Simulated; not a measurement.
The system is FeBr3, space group R-3.

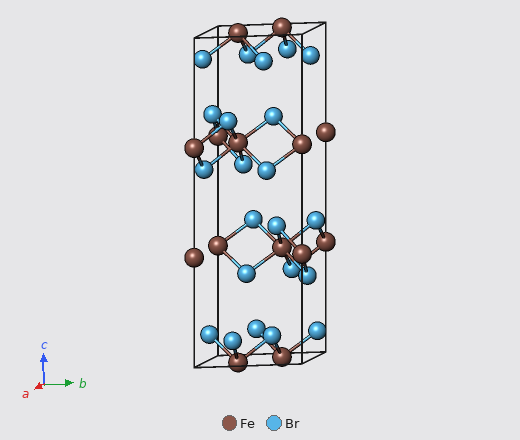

The structure (iron brown, bromine blue). Bonds to atoms that aren't drawn are left out. Some periodic images of atoms are drawn too.

```cif
data_structure
_symmetry_space_group_name_H-M 'P 1'
_symmetry_Int_Tables_number 1
_cell_length_a 7.3426
_cell_length_b 7.3426
_cell_length_c 7.3426
_cell_angle_alpha 52.383
_cell_angle_beta 52.383
_cell_angle_gamma 52.383
_cell_volume 229.85
loop_
_atom_site_label
_atom_site_type_symbol
_atom_site_fract_x
_atom_site_fract_y
_atom_site_fract_z
_atom_site_occupancy
Fe1 Fe 0.33370 0.33370 0.33370 1
Fe2 Fe 0.66630 0.66630 0.66630 1
Br3 Br 0.72021 0.43463 0.07651 1
Br4 Br 0.07651 0.72021 0.43463 1
Br5 Br 0.43463 0.07651 0.72021 1
Br6 Br 0.27979 0.56537 0.92349 1
Br7 Br 0.92349 0.27979 0.56537 1
Br8 Br 0.56537 0.92349 0.27979 1
```

Method: PBEsol with U = 4.5 eV on Fe d; plane-wave spin-polarised DFT, collinear, default PAW files, self-consistent single point. Run with cutoff 420 eV, 4×4×4 k-mesh, Fermi-Dirac occupations, smearing width 0.1 eV, search for lower states off, initial order antiferro +-, supercell matrix ([1, 0, 0], [0, 1, 0], [0, 0, 1]), start orbitals matrices of the lowest run so far, PAW set soft 2, starting moments 4 -4 0 0 0 0 0 0 μB. Functional: PBEsol with U = 4.5 eV on Fe d. The cell is a computed entry of a database, at its computed volume; whether it is the phase that this substance takes at low temperature was not checked, so the results belong to this structure alone. The program's own search for lower states was off in the run that this rests on.

What does the calculation give for the site moment?

Opposed moments of equal size cancel, so the cell has no net moment. Symmetry leaves 2 kinds of site among the 8 atoms, and equivalent atoms carry values of equal size. Of the site moment by atom, the largest in size is 3.90 μB, on Fe1.

Site moment by atom:

| atom | site moment (μB) |
| --- | --- |
| Fe1 | 3.90 |
| Fe2 | -3.90 |
| Br3 | 0.00 |
| Br4 | 0.00 |
| Br5 | 0.00 |
| Br6 | 0.00 |
| Br7 | 0.00 |
| Br8 | 0.00 |

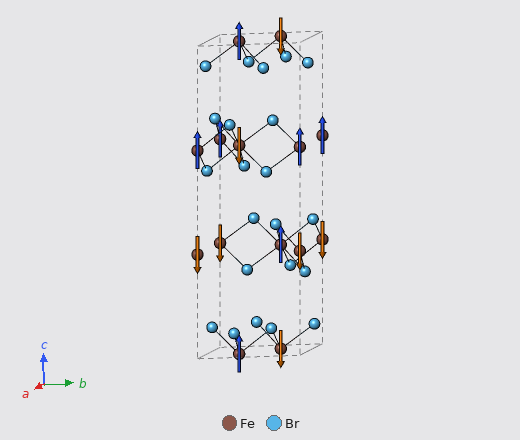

Site moment as arrows, the longest 3.90 μB. Up and down stand for the sign. Arrows give size and sign along the axis of quantisation, drawn up and down the page. The two directions have two colours.

Measured cost: 11 s on 4 threads of Arm Neoverse V2, shared host (SCF, PBEsol+U, spin-polarised, FeBr3, 8 atoms, k-mesh 4×4×4, cutoff 420 eV).

[Logs and program files are shortened in this print: banners, set-up blocks, solver, clock and traceback lines can be left out without a mark of their own.]

[Logs are printed without paths, hosts, clocks, repeated set-up lines and the standing remarks that a program may print on its own settings, such as how far it seeks lower states.]

[Hosts, paths, dates, database ids (printed as entryN), source tags and the programs' standing remarks are cut or masked in the printed files.]

[Where a cell is said to come from a database of computed structures, the database is the Materials Project.]
